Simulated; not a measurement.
# Lattice dynamics of H4C (I-43m), part 2 of 3

Aim: the vibrations of H4C (I-43m), their spectra, and whether the structure is stable.

DFT LDA, scalar-relativistic, plane waves, PAW.

So far. Step 3 (Relaxation, k-mesh 8×8×8): Little changed from the start: no atom moved by 0.005 Å and no cell edge by 0.1 %. The relaxed cell has a = 4.261 Å (conventional setting).

**4. Relaxing to small forces for the phonons**

Phonons need a cell at rest on their own settings, so the relaxation is repeated with tight tolerances on forces and stress on the k mesh and occupations of the first response run.

input.yaml

```yaml
crystal:
  lattice:
    - [-2.1304495697, 2.1304495697, 2.1304495697]
    - [2.1304495697, -2.1304495697, 2.1304495697]
    - [2.1304495697, 2.1304495697, -2.1304495697]
  atoms:
    - { symbol: H, position: [0.0, 0.0, 0.7018604818] }
    - { symbol: H, position: [0.7018604818, 0.0, 0.0] }
    - { symbol: H, position: [0.0, 0.7018604818, 0.0] }
    - { symbol: H, position: [0.2981395182, 0.2981395182, 0.2981395182] }
    - { symbol: C, position: [0.0, 0.0, 0.0] }
kpoints:
  mp_grid: { grid: [8, 8, 8] }
hamiltonian:
  xc: lda
scf:
  occupations: { method: fixed }
output:
  forces: true
  stress: true
  eigenvalues: true
relax:
  adjacent_minimum: "off"
  f_tol: 0.001
  max_steps: 60
  cell: { stress_tol: 0.01 }
```

The run is started by

```
$ dft run input.yaml --threads 4 --pin off --max-ram 7168MiB --backend cpu --events-out ev --progress --plain --runs-dir out
```

Numbers of over 12 decimals in the logs are rounded to 6 here.

What it wrote:

```text
[...]
Crystal: 5 atoms, lattice volume = 38.679 Å³
Basis set: ecut = 420 eV, 767 PW (Γ)
Bands: 9, of which v1, the nominal top of the filled ones, is band 4 counted from 1 (3 counted from 0)
Symmetry: 24 space group operations
[...]
k-points: 29 of 512 (time reversal used)
[...]
cell:  # Å, volume = 38.4359 Å³
    - [-2.125978, 2.125978, 2.125978]
    - [2.125978, -2.125978, 2.125978]
    - [2.125978, 2.125978, -2.125978]
  atoms:
    - { symbol: H, position: [0.0, 0.0, 0.701228] }
    - { symbol: H, position: [0.701228, 0.0, 0.0] }
    - { symbol: H, position: [0.0, 0.701228, 0.0] }
    - { symbol: H, position: [0.298772, 0.298772, 0.298772] }
    - { symbol: C, position: [0, 0, 0] }
[key lines of the parts left out:]
SCF converged after 4 iterations
Free energy (F): -306.396188 eV
Fermi energy:    -4.336833 eV
P = ⅓ Tr σ = -0.0038 GPa (-0.038 kbar)
```

Run time: 2 s. Hardware: 4 threads of Arm Neoverse V2, shared host; peak memory 0.29 GiB; 6.6 s of CPU time.

The steps of the relaxation:

| step | energy less that of the first step (eV) | largest force component (eV/Å) | pressure (GPa) | volume (Å³) |
| --- | --- | --- | --- | --- |
| 1 | 0.0000 | 0.0011 | -0.04 | 38.68 |
| 2 | -0.0003 | 0.0001 | -0.02 | 38.56 |
| 3 | -0.0005 | 0.0001 | 0.00 | 38.49 |
| 4* | 0.0001 | 0.0001 | -0.01 | 38.49 |
| 5 | -0.0001 | 0.0000 | 0.00 | 38.44 |
| 6* | 0.0000 | 0.0000 | 0.00 | 38.44 |

Relaxation steps marked * repeat the geometry before them on a plane-wave basis chosen anew for their cell, so energy and pressure can jump there.

Forces are held to the 24 operations that the run works with; a distortion that breaks them can't arise in this run.

| conventional cell, symmetrised | before | after | change |
| --- | --- | --- | --- |
| a (Å) | 4.261 | 4.252 | -0.2 % |
| b (Å) | 4.261 | 4.252 | -0.2 % |
| c (Å) | 4.261 | 4.252 | -0.2 % |
| volume (Å³/atom) | 7.74 | 7.69 | -0.6 % |

The relaxed structure:

```xyz
5
Lattice="-2.1260 2.1260 2.1260 2.1260 -2.1260 2.1260 2.1260 2.1260 -2.1260" Properties=species:S:1:pos:R:3 pbc="T T T"
H     1.4908    1.4908   -1.4908
H    -1.4908    1.4908    1.4908
H     1.4908   -1.4908    1.4908
H     0.6352    0.6352    0.6352
C     0.0000    0.0000    0.0000
```

Numbers from this step:

```
pressure           : -0.003773 GPa
gap on the k-mesh  : 7.585 eV
volume per atom    : 7.687 Å³
direct gap on mesh : 7.585 eV
```

The largest force component left is 0.034 meV/Å and the pressure is -0.004 GPa, within the tolerances set. The cell now holds 7.69 Å³/atom.

**5. Zone-centre response**

The zone centre comes first: it holds the modes that light can see, as far as symmetry allows. The response to a homogeneous field gives the Born charges and the dielectric tensor, and its change with displacement the Raman tensors.

input.yaml

```yaml
crystal:
  lattice:
    - [-2.1259784733, 2.1259784733, 2.1259784733]
    - [2.1259784733, -2.1259784733, 2.1259784733]
    - [2.1259784733, 2.1259784733, -2.1259784733]
  atoms:
    - { symbol: H, position: [0.0, 0.0, 0.7012275935] }
    - { symbol: H, position: [0.7012275935, 0.0, 0.0] }
    - { symbol: H, position: [0.0, 0.7012275935, 0.0] }
    - { symbol: H, position: [0.2987724065, 0.2987724065, 0.2987724065] }
    - { symbol: C, position: [0.0, 0.0, 0.0] }
kpoints:
  mp_grid: { grid: [8, 8, 8] }
hamiltonian:
  xc: lda
scf:
  occupations: { method: fixed }
output:
  eigenvalues: true
phonons:
  method: dfpt
  dielectric: true
  rigid_motions: translations
  raman: true
```

What it wrote:

```text
[...]
Crystal: 5 atoms, lattice volume = 38.436 Å³
Basis set: ecut = 420 eV, 767 PW (Γ), exchange–correlation on 50×50×50 points (8 copies of the dense FFT grid, shifted against one another)
Bands: 9, of which v1, the nominal top of the filled ones, is band 4 counted from 1 (3 counted from 0)
Symmetry: 24 space group operations
k-points: 150 of 512 (irreducible under 2 space group operations, time reversal used)
[...]
SCF iter   1: F=—  HF=-306.403157 eV  |F-HF|=—  |Δ(HF+E_count)|=         —  Δρ=1.01e-2  dr2=1.91e-2  ethr=1.77e-3  ⟨swp⟩=3.7  Hψ=6955  notcnv=0  defer=342
[...]
SCF iter   8: F=-306.396188 eV  HF=-306.396188 eV  |F-HF|=3.35e-12  |Δ(HF+E_count)|=  6.54e-10  Δρ=2.06e-7  dr2=7.09e-12  ethr=1.25e-12  ⟨swp⟩=10.1  Hψ=8563  notcnv=0
SCF 1 converged in 8 iterations: F = -306.396188 eV  dr2 = 7.09e-12
[...]
DFPT response loops at Γ: preconditioner auto → none (the input reference at scf.mixing.eps_inf says where Resta's filter doesn't serve); β = 0.50; Broyden in place of MSR1
── the response to a field inside a basis, on 8×8×8 k-points: an SCF that follows is theirs, and a resumed run solves both again ──
Bands: 5, of which v1, the nominal top of the filled ones, is band 4 counted from 1 (3 counted from 0)
k-points: 26 of 512 (time reversal used)
[...]
Eigensolver: Dense (26 Hₖ)
SCF iter   1: F=—  HF=-306.399756 eV  |F-HF|=—  |Δ(HF+E_count)|=         —  Δρ=4.58e-4  dr2=1.46e-5  ethr=1.00e-1
[...]
SCF iter   5: F=-306.399762 eV  HF=-306.399762 eV  |F-HF|=5.12e-13  |Δ(HF+E_count)|=  4.81e-10  Δρ=1.07e-7  dr2=2.30e-12  ethr=5.00e-11
SCF 1 converged in 5 iterations: F = -306.399762 eV  dr2 = 2.30e-12
[...]
SCF converged after 8 iterations
Free energy (F): -306.396188 eV
[...]
Internal energy: -306.396188 eV  (E = F + TS)
E sigma→0 (E₀):  -306.396188 eV
Fermi energy:    -4.336834 eV
[...]
--- Band table (eV; the first three rows and the last of 150) ---
[...]
--- Phonons (Γ-DFPT): 2 representative perturbations + reference, on 150 of 512 k-points (Σ response iterations 7) ---
  k mesh reduced under 2 symmetry operations, with k and −k counted as one. Each operation leaves every solved perturbation unchanged. A smaller set is not considered because the run solves the response to a homogeneous field
  ASR residual: 1.372e-4 → 0.000e0 eV/Å²; symmetrization residual: 4.164e-7 eV/Å²
  ASR residual per site (eV/Å²): 8.89e-5 8.89e-5 8.89e-5 8.89e-5 1.37e-4
  Γ frequencies (cm⁻¹): 0.00 0.00 0.00 208.81 208.81 208.81 1236.42 1236.42 1236.42 1435.68 1435.68 2918.43 3058.99 3058.99 3058.99
  ε∞ (high-frequency dielectric tensor):
        2.203687    -0.000000     0.000000
        0.000000     2.203687     0.000000
       -0.000000     0.000000     2.203687
  ε⁰ (static dielectric tensor: ions relaxed, cell fixed):
        2.231811    -0.000000    -0.000000
       -0.000000     2.231811    -0.000000
       -0.000000    -0.000000     2.231811
  ε⁰ − ε∞ (ionic part):
        0.028123    -0.000000    -0.000000
       -0.000000     0.028123    -0.000000
       -0.000000    -0.000000     0.028123
  softest optical mode at Γ: 208.81 cm⁻¹; the repairs (sum rule, projections) moved no ω² at Γ by more than (5.34 cm⁻¹)²
  Born effective charges Z* (e; rows j = field, columns β = displacement):
    site 0:
         0.06619   -0.03630    0.03630
        -0.03630    0.06619    0.03630
         0.03630    0.03630    0.06619
    site 1:
         0.06619    0.03630    0.03630
         0.03630    0.06619   -0.03630
         0.03630   -0.03630    0.06619
    site 2:
         0.06619    0.03630   -0.03630
         0.03630    0.06619    0.03630
        -0.03630    0.03630    0.06619
    site 3:
         0.06619   -0.03630   -0.03630
        -0.03630    0.06619   -0.03630
        -0.03630   -0.03630    0.06619
    site 4:
        -0.26474   -0.00000    0.00000
        -0.00000   -0.26474   -0.00000
        -0.00000    0.00000   -0.26474
  Z* charge neutrality: 3.180e-5 e pre-enforcement
  k-mesh period / interband length: 29.5 Å / 1.05 Å = 28.18 at k = (0.0000, 0.0000, 0.0000), direct gap 7.585 eV — 14 or more, which is no proof of convergence
  Raman tensors (in the event stream and the table raman_tensors.tsv): an entry may err by 1.9e-3 Å², one of the second-order susceptibility by 1.2e-3 pm/V (basis, points and sum rule); their sum over the sites missed zero by 8.292e-5 Å² ahead of its enforcement
  optical modes at Γ without the LO–TO term, one row a degenerate level:
      ω (cm⁻¹)  modes    IR ((D/Å)²/amu)  static Raman (Å⁴/amu)  depolarisation
        208.81      3             0.0000                 0.0000               —
       1236.42      3             2.3230                 1.6943           0.750
       1435.68      2             0.0000                 8.9077           0.750
       2918.43      1             0.0000               872.5887           0.000
       3058.99      3             0.0079               629.9409           0.750
  optical modes at Γ + LO–TO along q̂ = [1.0000, 0.0000, 0.0000]:
      ω (cm⁻¹)  modes    IR ((D/Å)²/amu)  static Raman (Å⁴/amu)  depolarisation
        208.81      3             0.0000                 0.0000               —
       1236.42      2             1.5487                 1.1295           0.750
       1244.28      1             0.7743                 0.5096           0.750
       1435.68      2             0.0000                 8.9077           0.750
       2918.43      1             0.0000               872.5887           0.000
       3058.99      2             0.0053               419.9606           0.750
       3059.00      1             0.0027               209.9232           0.750
  optical modes at Γ + LO–TO along q̂ = [0.0000, 1.0000, 0.0000]:
      ω (cm⁻¹)  modes    IR ((D/Å)²/amu)  static Raman (Å⁴/amu)  depolarisation
        208.81      3             0.0000                 0.0000               —
       1236.42      2             1.5487                 1.1295           0.750
       1244.28      1             0.7743                 0.5096           0.750
       1435.68      2             0.0000                 8.9077           0.750
       2918.43      1             0.0000               872.5887           0.000
       3058.99      2             0.0053               419.9606           0.750
       3059.00      1             0.0027               209.9232           0.750
  optical modes at Γ + LO–TO along q̂ = [0.0000, 0.0000, 1.0000]:
      ω (cm⁻¹)  modes    IR ((D/Å)²/amu)  static Raman (Å⁴/amu)  depolarisation
        208.81      3             0.0000                 0.0000               —
       1236.42      2             1.5487                 1.1295           0.750
       1244.28      1             0.7743                 0.5096           0.750
       1435.68      2             0.0000                 8.9077           0.750
       2918.43      1             0.0000               872.5887           0.000
       3058.99      2             0.0053               419.9606           0.750
       3059.00      1             0.0027               209.9232           0.750
```

The job ended after 15 s (4 threads; peak memory 0.47 GiB; 55 s of CPU time).

In the SCF lines HF is the Harris–Foulkes energy and dr2 the Hartree energy of the density residual, in eV; the loop may stop once dr2 is under the threshold and the program's other checks hold. Hψ counts applications of the Hamiltonian.

Numbers from this step:

```yaml
sum_rule_residual_before_enforcement: 1.37e-4 eV/Å²
miss_of_the_charge_sum_rule: 3.18e-5 e
point_group: -43m
highest_optical_mode_at_the_zone_centre_no_lo_to_term: 3059 cm⁻¹
lowest_optical_zone_centre_mode: 208.8 cm⁻¹
mean_high_frequency_dielectric_constant: 2.204
largest_born_charge_third_of_the_trace: -0.2647 e
mean_static_dielectric_constant: 2.232
top_of_the_zone_centre_spectrum_with_the_field: 3059 cm⁻¹
```

Without the LO-TO term. Patterns of degenerate modes are one choice out of their space. Modes at Γ, with each element's share of the kinetic energy:

| mode | frequency (cm⁻¹) | symmetry | H % | C % |
| --- | --- | --- | --- | --- |
| 1 | 0.0 | acoustic | 25 | 75 |
| 2 | 0.0 | acoustic | 25 | 75 |
| 3 | 0.0 | acoustic | 25 | 75 |
| 4 | 208.8 | T1 | 100 | 0 |
| 5 | 208.8 | T1 | 100 | 0 |
| 6 | 208.8 | T1 | 100 | 0 |
| 7 | 1236.4 | T2 | 84 | 16 |
| 8 | 1236.4 | T2 | 84 | 16 |
| 9 | 1236.4 | T2 | 84 | 16 |
| 10 | 1435.7 | E | 100 | 0 |
| 11 | 1435.7 | E | 100 | 0 |
| 12 | 2918.4 | A1 | 100 | 0 |
| 13 | 3059.0 | T2 | 91 | 9 |
| 14 | 3059.0 | T2 | 91 | 9 |
| 15 | 3059.0 | T2 | 91 | 9 |

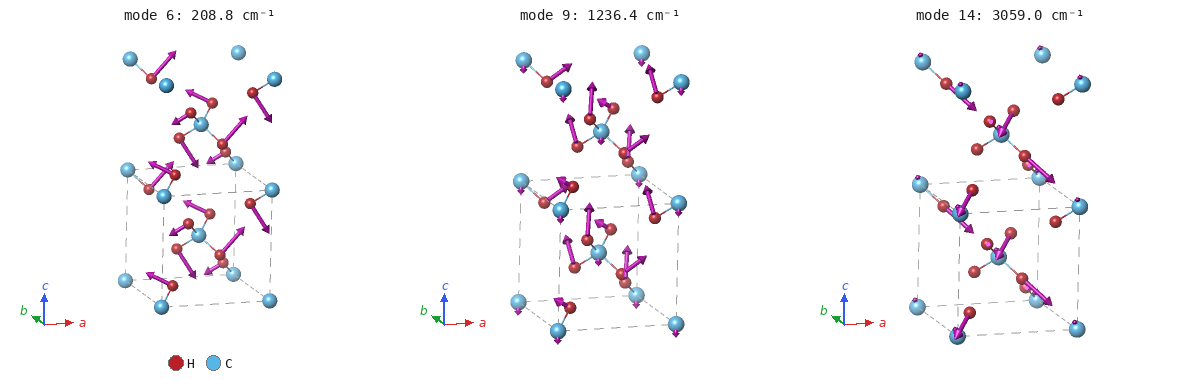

Displacement patterns of modes 6, 9 and 14 at Γ; arrows are exaggerated. Bonds to atoms that aren't drawn are left out. 1×1×2 conventional cells are drawn. Some periodic images of atoms are drawn too.

Optical modes at the zone centre, without and with the macroscopic field of the longitudinal modes; each column is sorted by frequency, so a row need not hold one and the same mode. Modes with and without the field, by row:

| rank among optical modes | no field (cm⁻¹) | q along (1, 0, 0) (cm⁻¹) |
| --- | --- | --- |
| 1 | 208.8 | 208.8 |
| 2 | 208.8 | 208.8 |
| 3 | 208.8 | 208.8 |
| 4 | 1236 | 1236 |
| 5 | 1236 | 1236 |
| 6 | 1236 | 1244 |
| 7 | 1436 | 1436 |
| 8 | 1436 | 1436 |
| 9 | 2918 | 2918 |
| 10 | 3059 | 3059 |
| 11 | 3059 | 3059 |
| 12 | 3059 | 3059 |

Born charge (rows field, columns displacement) (e), principal values of the symmetric part by kind of site:

| atom | atoms with these values | low | middle | high | mean |
| --- | --- | --- | --- | --- | --- |
| H1 | 4 | -0.0064 | 0.1025 | 0.1025 | 0.0662 |
| C5 | 1 | -0.2647 | -0.2647 | -0.2647 | -0.2647 |

In full for H1:

```
 0.0662 -0.0363  0.0363
-0.0363  0.0662  0.0363
 0.0363  0.0363  0.0662
```

High-frequency dielectric tensor:

```
2.20 0.00 0.00
0.00 2.20 0.00
0.00 0.00 2.20
```

Static dielectric tensor (ions relaxed, fixed cell):

```
2.23 0.00 0.00
0.00 2.23 0.00
0.00 0.00 2.23
```

Transverse modes. Lines of the infrared spectrum (strongest = 100):

| position (cm⁻¹) | label | relative intensity |
| --- | --- | --- |
| 209 | T1 | 0.0 |
| 1236 | T2 | 100 |
| 1436 | E | 0.0 |
| 2918 | A1 | 0.0 |
| 3059 | T2 | 0.3 |

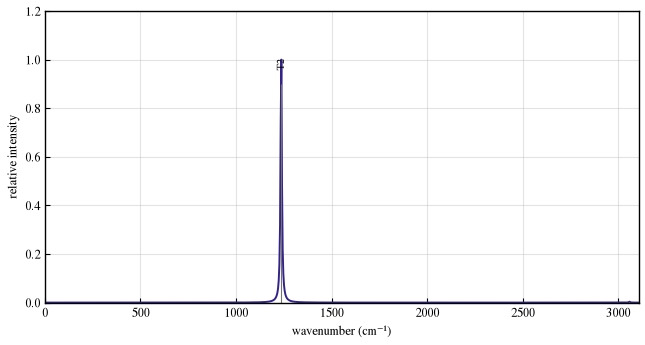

The infrared spectrum, broadened with Lorentzians of width 8 cm⁻¹; bars mark the lines.

Activity x (w_L - w)^4 (n + 1)/w, 532 nm, 300 K; modes without the macroscopic field alone. Lines of the Raman spectrum (strongest = 100):

| position (cm⁻¹) | label | relative intensity |
| --- | --- | --- |
| 209 | T1 | 0.0 |
| 1236 | T2 | 0.7 |
| 1436 | E | 3.0 |
| 2918 | A1 | 100 |
| 3059 | T2 | 66 |

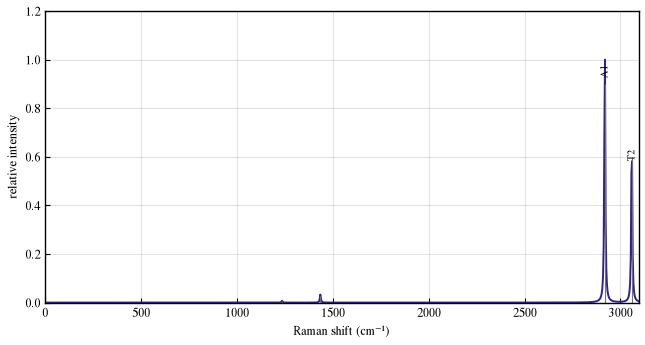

The Raman spectrum, broadened with Lorentzians of width 6 cm⁻¹; bars mark the lines.

Static second-order susceptibility (pm/V), twice the coefficient d of second-harmonic generation. Second order susceptibility, by row:

| field along | xx | yy | zz | yz | xz | xy |
| --- | --- | --- | --- | --- | --- | --- |
| x | 0 | 0 | 0 | 0.32 | 0 | 0 |
| y | 0 | 0 | 0 | 0 | 0.32 | 0 |
| z | 0 | 0 | 0 | 0 | 0 | 0.32 |

Before it was imposed, the acoustic sum rule was missed by 1.4e-4 eV/Å² and the charge sum rule by 3.2e-5 e. Small misses are needed for a sound result but don't prove that mesh and cutoff are converged. The lowest optical mode is real, 209 cm⁻¹.

[end of part 2 of 3]

[Logs are printed without paths, hosts, clocks, repeated set-up lines and the standing remarks that a program may print on its own settings, such as how far it seeks lower states.]

[Hosts, paths, dates, database ids (printed as entryN), source tags and the programs' standing remarks are cut or masked in the printed files.]
